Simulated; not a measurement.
# V_N (+3) in a 96-atom cell of AlN (P6_3mc)

Aim: the structure, spin and electronic states of V_N in AlN (P6_3mc) with charge +3. The model is a cell of 96 host atoms with 1 N taken out.

Program: an electronic-structure code. Level of theory: plane-wave PAW DFT, r2SCAN; relaxation and single points of a defect supercell at fixed charge in a uniform background. Results are calculated unless marked as measured.

**1. Set-up**

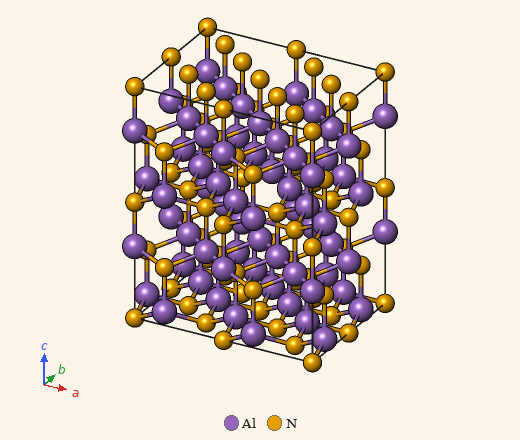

Start, viewed slightly off an axis; aluminium purple, nitrogen orange. Some periodic images of atoms are drawn too.

The cell holds 95 atoms: 48 Al and 47 N. Its edges and angles: a = 10.761 Å, b = 10.761 Å, c = 9.956 Å, α = 90.0°, β = 90.0°, γ = 120.0°. It derives from AlN (space group P6_3mc). Nearest the centre at fractional (0.667, 0.500, 0.440): Al52 at 1.89 Å, Al77 at 1.89 Å, Al78 at 1.89 Å, Al74 at 1.90 Å, N70 at 3.07 Å, N94 at 3.07 Å, N95 at 3.07 Å, N58 at 3.07 Å. The cell carries charge +3.

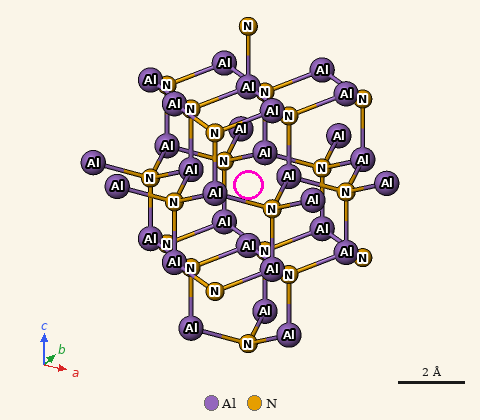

The atoms within 5 Å of the centre. A ring marks the centre wherever it is empty.

Screening for the image-charge correction: ε∞ = (4.49, 4.49, 4.72), ε0 = (8.15, 8.15, 9.65), computed on the host (DFPT, PBEsol, on the r2SCAN cell), and a cell off the functional's own equilibrium shifts the ionic part.

The cell's shortest repeat is 10.0 Å.

**2. Relaxation, r2SCAN**

Random displacements of about 0.05 Å break the site symmetry at the start, so that the relaxation can reach a distorted minimum if there is one. Forces are taken at one point at (¼, ¼, ¼). The cell holds 3 electrons fewer than the neutral one, with a uniform background that keeps it neutral on the whole.

Contents of qp3.relax/input.yaml:

```yaml
crystal:
  lattice:
    - [4.65978274, 2.69032688, 0.0]
    - [-4.65978279, 2.69032679, 0.0]
    - [0.0, 0.0, 4.97823886]
  atoms:
    - { symbol: Al, position: [0.0, 0.33333333, 0.49920333] }
    - { symbol: Al, position: [0.33333333, 0.0, 0.49920333] }
    - { symbol: Al, position: [0.66666667, 0.66666667, 0.49920333] }
    - { symbol: Al, position: [0.0, 0.66666667, 0.99920333] }
    - { symbol: Al, position: [0.33333333, 0.33333333, 0.99920333] }
    - { symbol: Al, position: [0.66666667, 0.0, 0.99920333] }
    - { symbol: "N", position: [0.0, 0.33333333, 0.88079667] }
    - { symbol: "N", position: [0.33333333, 0.0, 0.88079667] }
    - { symbol: "N", position: [0.66666667, 0.66666667, 0.88079667] }
    - { symbol: "N", position: [0.0, 0.66666667, 0.38079667] }
    - { symbol: "N", position: [0.33333333, 0.33333333, 0.38079667] }
    - { symbol: "N", position: [0.66666667, 0.0, 0.38079667] }
  supercell: [2, 2, 2]
  defects: [{ vacancy: 79 }]
total_charge: 3
basis:
  ecutwfc: 500
  xc_grid: 2
hamiltonian:
  xc: r2scan
  pseudopotentials: { kind: paw, paw: { folder: soft_1 } }
kpoints:
  mp_grid: { grid: [1, 1, 1], shift: [0.25, 0.25, 0.25] }
scf:
  occupations: { method: fixed }
  max_iter: 60
output:
  forces: true
  charged_corrections: { epsilon: [4.49, 4.49, 4.72], static_epsilon: [8.15, 8.15, 9.65] }
relax:
  f_tol: 0.02
  max_steps: 80
  random_displacement: { amplitude: 0.05, seed: 1190 }
checkpoint:
  write: "../qp3.relax.run"
  compress: false
  write_wavefunctions: true
  write_every: 100000
```

On the command line:

```
$ dft run input.yaml --threads 8 --pin off --max-ram 15073MiB --backend cpu --events-out ev --progress --plain --runs-dir out
```

Numbers of over 12 decimals in the logs are rounded to 6 here.

Log:

```text
[... repeated set-up lines and file paths are left out, and long positions are rounded to six places ...]
Engine: dft, aarch64-unknown-linux-gnu
Pseudopotentials: kind: paw
Pseudopotential: Al, paw, valence charge 3, recommended cutoff 500 eV (meta_gga), soft_1/Al.paw
Pseudopotential: N, paw, valence charge 5, recommended cutoff 500 eV (meta_gga), soft_1/N.paw
Functional definition: r2SCAN
  parameter k0 = 0.174
  parameter k1 = 0.065
  parameter a1 = 4.9479
  exchange = r2scan_x(k0 = k0, k1 = k1, a1 = a1)
  correlation = r2scan_c
Crystal: 95 atoms, lattice volume = 998.542 Å³
Basis set: ecut = 500 eV, 25363 PW (Γ), exchange–correlation on 160×160×150 points (8 copies of the dense FFT grid, shifted against one another)
Bands: 283, of which v1, the nominal top of the filled ones, is band 188 counted from 1 (187 counted from 0)
Symmetry: 1 space group operations
k-points: 1
Non-local potential: Al, projectors of the file, l = 0: 2, l = 1: 2, l = 2: 1
Non-local potential: N, projectors of the file, l = 0: 2, l = 1: 2, l = 2: 1
PAW form: soft (Blöchl's): semilocal exchange-correlation on the pseudo side does not see the compensation charge
PAW frozen core: Al, regenerated for the run's functional (the file was generated under x = pbe(κ = 0.804, μ = 0.219515), c = pbe(β = 0.066725))
PAW frozen core: N, regenerated for the run's functional (the file was generated under x = pbe(κ = 0.804, μ = 0.219515), c = pbe(β = 0.066725))
PAW one-centre angular grid: Al, 302 points (default); XC on 160 Gauss nodes
PAW one-centre angular grid: N, 302 points (default); XC on 160 Gauss nodes
Initial density: superposition of atomic densities (chi_scale 0.1, normalization cell, long waves kept (reshape's long-wave potential 0.20 eV rms))
Initial wavefunctions: pseudopotential atomic-orbital guess
Functional: x = r2scan, c = r2scan; τ floored in thin density (d = 2e-4 eV/Å³)
SCF iter   1: F=—  HF=-44258.426983 eV  |F-HF|=—  |Δ(HF+E_count)|=         —  Δρ=1.44e-1  dr2=2.68e2  dr2_τ=2.75e1  ethr=3.10e-3  ⟨swp⟩=4.0  Hψ=890  notcnv=0  defer=91
preconditioner: auto → Resta (q_TF=auto, 2.318 Å⁻¹)  ε∞=3.2  [insulator: Δε(μ)=2.365 eV  Ē_g=15.194 eV  n_scr=198 (ndim 8)  ℏωp=22.8 eV  f_vac=0.000  ε∞_Penn≈3.2]
SCF iter   2: F=—  HF=-44192.500316 eV  |F-HF|=—  |Δ(HF+E_count)|=    6.59e1  Δρ=4.83e-2  dr2=1.86e1  dr2_τ=6.34e0  ethr=3.10e-3  ⟨swp⟩=3.0  Hψ=552  notcnv=0  defer=91
SCF iter   3: F=—  HF=-44197.458416 eV  |F-HF|=—  |Δ(HF+E_count)|=    4.96e0  Δρ=2.86e-2  dr2=8.07e0  dr2_τ=3.80e-1  ethr=3.10e-3  ⟨swp⟩=3.0  Hψ=436  notcnv=0  defer=91
SCF iter   4: F=—  HF=-44198.487209 eV  |F-HF|=—  |Δ(HF+E_count)|=    1.03e0  Δρ=1.86e-2  dr2=7.67e0  dr2_τ=4.07e-1  ethr=2.15e-3  ⟨swp⟩=2.0  Hψ=438  notcnv=0  defer=91
SCF iter   5: F=—  HF=-44198.059218 eV  |F-HF|=—  |Δ(HF+E_count)|=   4.28e-1  Δρ=1.03e-2  dr2=2.61e0  dr2_τ=6.88e-2  ethr=2.04e-3  ⟨swp⟩=2.0  Hψ=293  notcnv=0  defer=93
SCF iter   6: F=—  HF=-44197.835495 eV  |F-HF|=—  |Δ(HF+E_count)|=   2.24e-1  Δρ=7.34e-3  dr2=1.12e0  dr2_τ=1.70e-2  ethr=6.94e-4  ⟨swp⟩=1.0  Hψ=192  notcnv=0  defer=91
SCF iter   7: F=—  HF=-44197.763885 eV  |F-HF|=—  |Δ(HF+E_count)|=   7.16e-2  Δρ=6.30e-3  dr2=9.44e-1  dr2_τ=1.30e-2  ethr=2.97e-4  ⟨swp⟩=2.0  Hψ=193  notcnv=0  defer=93
SCF iter   8: F=—  HF=-44197.659991 eV  |F-HF|=—  |Δ(HF+E_count)|=   1.04e-1  Δρ=3.48e-3  dr2=3.70e-1  dr2_τ=7.28e-3  ethr=2.51e-4  ⟨swp⟩=2.0  Hψ=294  notcnv=0  defer=93
SCF iter   9: F=—  HF=-44197.648363 eV  |F-HF|=—  |Δ(HF+E_count)|=   1.16e-2  Δρ=3.27e-3  dr2=2.99e-1  dr2_τ=6.42e-3  ethr=9.84e-5  ⟨swp⟩=2.0  Hψ=194  notcnv=0  defer=93
SCF iter  10: F=—  HF=-44197.634998 eV  |F-HF|=—  |Δ(HF+E_count)|=   1.34e-2  Δρ=1.38e-3  dr2=2.90e-2  dr2_τ=1.39e-3  ethr=7.95e-5  ⟨swp⟩=1.0  Hψ=192  notcnv=0  defer=91
SCF iter  11: F=—  HF=-44197.633017 eV  |F-HF|=—  |Δ(HF+E_count)|=   1.98e-3  Δρ=1.34e-3  dr2=7.21e-2  dr2_τ=7.75e-4  ethr=7.72e-6  ⟨swp⟩=3.0  Hψ=336  notcnv=0  defer=93
SCF iter  12: F=—  HF=-44197.635989 eV  |F-HF|=—  |Δ(HF+E_count)|=   2.97e-3  Δρ=1.86e-3  dr2=1.34e-1  dr2_τ=1.66e-3  ethr=7.72e-6  ⟨swp⟩=2.0  Hψ=196  notcnv=0  defer=93
SCF iter  13: F=—  HF=-44197.632182 eV  |F-HF|=—  |Δ(HF+E_count)|=   3.81e-3  Δρ=1.10e-3  dr2=4.97e-2  dr2_τ=1.35e-4  ethr=7.72e-6  ⟨swp⟩=2.0  Hψ=193  notcnv=0  defer=93
SCF iter  14: F=—  HF=-44197.630817 eV  |F-HF|=—  |Δ(HF+E_count)|=   1.37e-3  Δρ=2.11e-4  dr2=1.19e-3  dr2_τ=3.04e-5  ethr=7.72e-6  ⟨swp⟩=1.0  Hψ=192  notcnv=0  defer=91
SCF iter  15: F=—  HF=-44197.630828 eV  |F-HF|=—  |Δ(HF+E_count)|=   1.02e-5  Δρ=2.68e-4  dr2=2.47e-3  dr2_τ=4.08e-5  ethr=3.17e-7  ⟨swp⟩=2.0  Hψ=284  notcnv=0  defer=91
SCF iter  16: F=—  HF=-44197.630769 eV  |F-HF|=—  |Δ(HF+E_count)|=   5.88e-5  Δρ=6.49e-5  dr2=1.05e-4  dr2_τ=2.48e-6  ethr=3.17e-7  ⟨swp⟩=1.0  Hψ=192  notcnv=0  defer=91
SCF iter  17: F=—  HF=-44197.630769 eV  |F-HF|=—  |Δ(HF+E_count)|=   9.23e-8  Δρ=4.66e-5  dr2=9.29e-5  dr2_τ=8.60e-7  ethr=2.80e-8  ⟨swp⟩=1.0  Hψ=192  notcnv=0  defer=91
SCF iter  18: F=-44197.630760 eV  HF=-44197.630767 eV  |F-HF|=7.46e-6  |Δ(HF+E_count)|=   1.77e-6  Δρ=1.68e-5  dr2=8.76e-6  dr2_τ=1.27e-7  ethr=2.66e-9  ⟨swp⟩=2.0  Hψ=622  notcnv=0
SCF 1 converged in 18 iterations: F = -44197.630760 eV  dr2 = 8.76e-6
  greatest PAW one-centre occupation: 0.802 electrons in one spin orbital (limit 2), on the N atom at site 94 (counted from 0), in its partial waves of l = 0
relax step   1: F+E_penalty+E_count = -44197.63075962 eV  Δ(F+E_penalty+E_count) = +0.000e0 eV  max|allowed force component| = 1.937e0 eV/Å  Δτ_max = 0.0000 Å  (18 SCF iters, dr2 threshold 1.00e-5 eV, accepted)
[... the SCF cycles and remarks between the steps are left out from here to the last step ...]
relax step   2: F+E_penalty+E_count = -44200.02552823 eV  Δ(F+E_penalty+E_count) = -2.395e0 eV  max|allowed force component| = 1.745e0 eV/Å  Δτ_max = 0.1302 Å  (10 SCF iters, dr2 threshold 1.00e-4 eV, accepted)
relax step   3: F+E_penalty+E_count = -44202.12357806 eV  Δ(F+E_penalty+E_count) = -2.098e0 eV  max|allowed force component| = 1.306e0 eV/Å  Δτ_max = 0.1932 Å  (7 SCF iters, dr2 threshold 1.00e-4 eV, accepted)
relax step   4: F+E_penalty+E_count = -44202.53053797 eV  Δ(F+E_penalty+E_count) = -4.070e-1 eV  max|allowed force component| = 3.618e-1 eV/Å  Δτ_max = 0.1955 Å  (6 SCF iters, dr2 threshold 1.00e-4 eV, accepted)
relax step   5: F+E_penalty+E_count = -44202.63283201 eV  Δ(F+E_penalty+E_count) = -1.023e-1 eV  max|allowed force component| = 3.859e-1 eV/Å  Δτ_max = 0.2000 Å  (6 SCF iters, dr2 threshold 1.00e-5 eV, accepted)
relax step   6: F+E_penalty+E_count = -44202.59986179 eV  Δ(F+E_penalty+E_count) = +3.297e-2 eV  max|allowed force component| = 6.330e-1 eV/Å  Δτ_max = 0.1922 Å  (6 SCF iters, dr2 threshold 1.14e-5 eV, rejected (line search))
relax step   7: F+E_penalty+E_count = -44202.65775644 eV  Δ(F+E_penalty+E_count) = -2.492e-2 eV  max|allowed force component| = 4.897e-2 eV/Å  Δτ_max = 0.0668 Å  (8 SCF iters, accepted)
SCF iter   1: F=—  HF=-44202.658135 eV  |F-HF|=—  |Δ(HF+E_count)|=         —  Δρ=1.18e-4  dr2=1.92e-4  dr2_τ=3.81e-4  ethr=4.83e-7  ⟨swp⟩=4.0  Hψ=541  notcnv=0  defer=93
SCF iter   2: F=—  HF=-44202.658096 eV  |F-HF|=—  |Δ(HF+E_count)|=   3.95e-5  Δρ=6.36e-5  dr2=5.16e-5  dr2_τ=1.44e-6  ethr=5.10e-8  ⟨swp⟩=2.0  Hψ=471  notcnv=0  defer=88
SCF iter   3: F=—  HF=-44202.658071 eV  |F-HF|=—  |Δ(HF+E_count)|=   2.44e-5  Δρ=2.42e-5  dr2=5.53e-6  dr2_τ=1.14e-6  ethr=1.37e-8  ⟨swp⟩=2.0  Hψ=364  notcnv=0  defer=88
SCF iter   4: F=—  HF=-44202.658071 eV  |F-HF|=—  |Δ(HF+E_count)|=   4.90e-7  Δρ=6.35e-6  dr2=3.52e-7  dr2_τ=1.82e-8  ethr=1.47e-9  ⟨swp⟩=2.0  Hψ=383  notcnv=0  defer=88
SCF iter   5: F=-44202.658071 eV  HF=-44202.658071 eV  |F-HF|=7.95e-9  |Δ(HF+E_count)|=   1.11e-7  Δρ=1.50e-6  dr2=2.35e-8  dr2_τ=3.60e-9  ethr=2.66e-11  ⟨swp⟩=3.0  Hψ=663  notcnv=0
SCF 8 converged in 5 iterations: F = -44202.658071 eV  dr2 = 2.35e-8
relax step   8: F+E_penalty+E_count = -44202.65807100 eV  Δ(F+E_penalty+E_count) = -3.146e-4 eV  max|allowed force component| = 4.977e-3 eV/Å  Δτ_max = 0.0030 Å  (5 SCF iters, accepted)
NSCF: frozen V_eff on 1 k-points
the band table was solved once a step of the walk had ended and its energy, with any forces and stress, was formed, with the checks that follow a solve (1454 applications of the Hamiltonian). They found nothing against the state; [...]
iter 1 solved again at ethr=6.25e-12 eV; its pass at ethr=3.10e-3 eV (dr2=2.35e-8 eV) is discarded
SCF iter   1: F=—  HF=-44202.658071 eV  |F-HF|=—  |Δ(HF+E_count)|=         —  Δρ=1.50e-6  dr2=2.34e-8  dr2_τ=3.58e-9  ethr=6.25e-12  ⟨swp⟩=1.0  Hψ=787  notcnv=0
SCF iter   2: F=-44202.658071 eV  HF=-44202.658071 eV  |F-HF|=1.47e-9  |Δ(HF+E_count)|=  5.02e-10  Δρ=6.31e-7  dr2=4.65e-9  dr2_τ=4.72e-10  ethr=6.22e-12  ⟨swp⟩=3.0  Hψ=644  notcnv=0
SCF 9 converged in 2 iterations: F = -44202.658071 eV  dr2 = 4.65e-9
NSCF: frozen V_eff on 1 k-points
the band table was solved once a step of the walk had ended and its energy, with any forces and stress, was formed, with the checks that follow a solve (969 applications of the Hamiltonian). They found nothing against the state; [...]
SCF converged after 2 iterations
Free energy (F): -44202.658071 eV
Harris-Foulkes:  -44202.658071 eV  (|F-HF|=1.47e-9)
Internal energy: -44202.658071 eV  (E = F + TS)
E sigma→0 (E₀):  -44202.658071 eV
Fermi energy:    6.645671 eV
--- Per-component energies (eV) ---
  E_band       = 502.749337
  E_kinetic    = 7408.808146
  E_local      = -10425.073487  (includes V_loc(G=0)·N_el)
  E_nonlocal   = 2055.123385
  E_hartree    = 3931.962139
  E_xc         = -4536.106483
  E_vxc        = -5537.384790  (∫ρ·V_xc dr)
  E_paw        = -28907.454234  (= ΣΔE_a)
  E_vpaw       = -1158.033562  (= ΣTr[D̂ρ^β])
  E_aug_tail   = 0.000576  (compensation charges beyond the density's cutoff)
  E_vtau       = 295.384812  (kinetic-family band-sum trace: ∫τ·v_τ [+ j·A + Jᵃ·Aᵃ] dr)
  E_ewald      = -13725.643378
  E_core_change = -4.274734  (= ΣΔE_core)
  E_smearing   = -0.000000  (= −TS)
  E_closure    = 0.000000  (closes the sum)
  E_deformation_potential = 51.395155  (in the stress; not in F)
  Σ components = -44202.658071   (vs F -44202.658071, Δ=0.00e0)
--- Forces (eV/Å), atoms counted from 1 ---
  atom   1  Al    -0.00042809    -0.00015661    -0.00084671
  atom   2  Al    -0.00042225    -0.00013676    -0.00105706
  [... 49 atoms left out ...]
  atom  52  Al    -0.00013928     0.00049003    -0.00381823
  [... 5 atoms left out ...]
  atom  58  N      0.00076364    -0.00172162     0.00127657
  [... 11 atoms left out ...]
  atom  70  N      0.00068324     0.00026451    -0.00233854
  [... 3 atoms left out ...]
  atom  74  Al    -0.00138643     0.00186202    -0.00303897
  [... 2 atoms left out ...]
  atom  77  Al    -0.00057243     0.00012243    -0.00243885
  atom  78  Al    -0.00007304    -0.00013721    -0.00313249
  [... 3 atoms left out ...]
  atom  82  N      0.00050347    -0.00043160     0.00078139
  atom  83  N      0.00149503    -0.00043538     0.00179802
  [... 10 atoms left out ...]
  atom  94  N      0.00195145    -0.00033174    -0.00097263
  atom  95  N     -0.00003362    -0.00045523    -0.00144027
  max |Σ_I F_I| component: 1.07e-2 eV/Å
--- Charged-cell corrections in eV (Makov–Payne, q = +3.000 e, ε = [8.150, 8.150, 9.650]) ---
  F (periodic)     = -44202.658071  (uncorrected; the corrections below are reported, never added to it)
  E_corr1          = +2.145520  (monopole, q²α_M/2ε̄L, of the cell on which ε is isotropic)
  F Makov-Payne    = -44200.512551  (F + E_corr1; no measured alignment; for a localised charge, not one spread in a band: unchecked)
  no potential alignment in this run, which stands beside a crystal: run the host's input off dft write-host-input, and read the two finished runs by dft place-levels (neither reads a slab, a wire or a sheet, whose cell leaves a vacuum)
--- Band table (eV) ---
  k-point 0: bands = ["-8.9328", "-8.7175", "-8.6358", "-8.4936", [... 275 left out ...] "17.8279", "17.8303", "17.9213", "17.9592"]
--- Relaxed structure (8 steps of the walk, 7 accepted, 0 SCFs on fresh bases) ---
  F+E_penalty+E_count = -44202.65807100 eV   max|allowed force component| = 4.977e-3 eV/Å
  atoms:
    - { symbol: Al, position: [-0.000190, 0.166390, 0.247326] }
    - { symbol: Al, position: [0.166662, -7.690998545673011e-5, 0.248906] }
    [... 49 atoms left out ...]
    - { symbol: Al, position: [0.463834, 0.297086, 0.515074] }
    [... 5 atoms left out ...]
    - { symbol: N, position: [0.497513, 0.330775, 0.188951] }
    [... 11 atoms left out ...]
    - { symbol: N, position: [0.500756, 0.334021, 0.693985] }
    [... 3 atoms left out ...]
    - { symbol: Al, position: [0.666431, 0.499692, 0.184263] }
    [... 2 atoms left out ...]
    - { symbol: Al, position: [0.666437, 0.702333, 0.515039] }
    - { symbol: Al, position: [0.869096, 0.499690, 0.515050] }
    [... 3 atoms left out ...]
    - { symbol: N, position: [0.666436, 0.668595, 0.188982] }
    - { symbol: N, position: [0.835329, 0.499702, 0.188987] }
    [... 10 atoms left out ...]
    - { symbol: N, position: [0.666417, 0.665322, 0.693924] }
    - { symbol: N, position: [0.832059, 0.499684, 0.693926] }
```

Elapsed: 88 s, on 8 threads of Arm Neoverse V2, shared host; peak memory 2.5 GiB.

Relaxation path:

| step | energy less that of the first step (eV) | largest force component (eV/Å) |
| --- | --- | --- |
| 1 | 0.0000 | 1.9367 |
| 2 | -2.3948 | 1.7454 |
| 3 | -4.4928 | 1.3059 |
| 4 | -4.8998 | 0.3618 |
| 5 | -5.0021 | 0.3859 |
| 6 | -4.9691 | 0.6330 |
| 7 | -5.0270 | 0.0490 |
| 8 | -5.0273 | 0.0050 |

Relaxation step 6 was tried and not accepted.

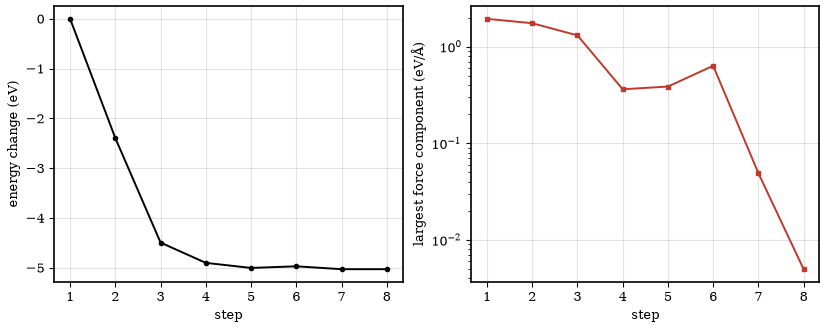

Energy and largest force along the relaxation.

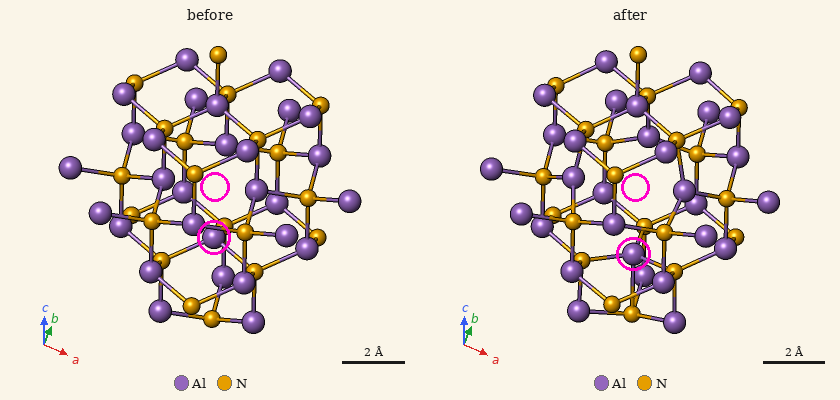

Before and after: the atoms that start within 5 Å of the centre. Al74, which moves most, is ringed if it is among them. A ring with no atom in it marks the empty centre.

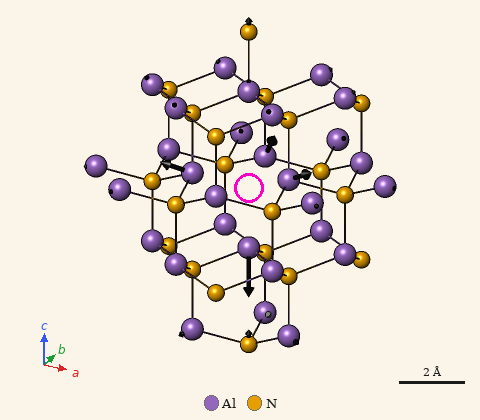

Displacements in the relaxation from the typed sites near the centre, exaggerated, the mean shift taken out; the longest in the cell stands for 0.65 Å. A ring marks the centre wherever it is empty.

The atoms that moved most (Å, from the sites as typed, ahead of the random displacement, the mean shift of all atoms taken out):

| atom | dx | dy | dz | length |
| --- | --- | --- | --- | --- |
| Al74 | 0.000 | 0.000 | -0.651 | 0.651 |
| Al78 | 0.335 | 0.194 | 0.153 | 0.416 |
| Al52 | 0.000 | -0.387 | 0.153 | 0.416 |
| Al77 | -0.335 | 0.193 | 0.153 | 0.416 |
| N91 | 0.000 | 0.000 | 0.128 | 0.128 |
| Al64 | 0.000 | -0.090 | -0.039 | 0.098 |
| Al88 | -0.078 | 0.045 | -0.039 | 0.098 |
| Al89 | 0.078 | 0.045 | -0.039 | 0.098 |

The largest force component ends at 0.0050 eV/Å, within the tolerance of 0.02 eV/Å. The energy fell by 5.03 eV, counted from the randomly displaced start.

The atoms nearest to the centre after the run:

| atom | distance (Å) |
| --- | --- |
| Al77 | 2.302 |
| Al78 | 2.303 |
| Al52 | 2.306 |
| Al74 | 2.550 |
| N94 | 3.089 |
| N95 | 3.090 |
| N82 | 3.092 |
| N70 | 3.093 |
| N83 | 3.093 |
| N58 | 3.096 |
| N80 | 3.112 |
| N31 | 3.113 |
| N79 | 3.114 |
| N57 | 3.115 |
| N9 | 3.116 |
| N55 | 3.117 |

(Continued in part 2 of 2.)

[Logs are printed without paths, hosts, clocks, repeated set-up lines and the standing remarks that a program may print on its own settings, such as how far it seeks lower states.]

[Hosts, paths, dates, database ids (printed as entryN), source tags and the programs' standing remarks are cut or masked in the printed files.]

[A defect's name tells the site on which it was built; relaxed atoms can leave that site.]

[For some hosts the program warned that the k-mesh of the response run may be too coarse for force constants and the static dielectric constant; such warnings are not shown here.]
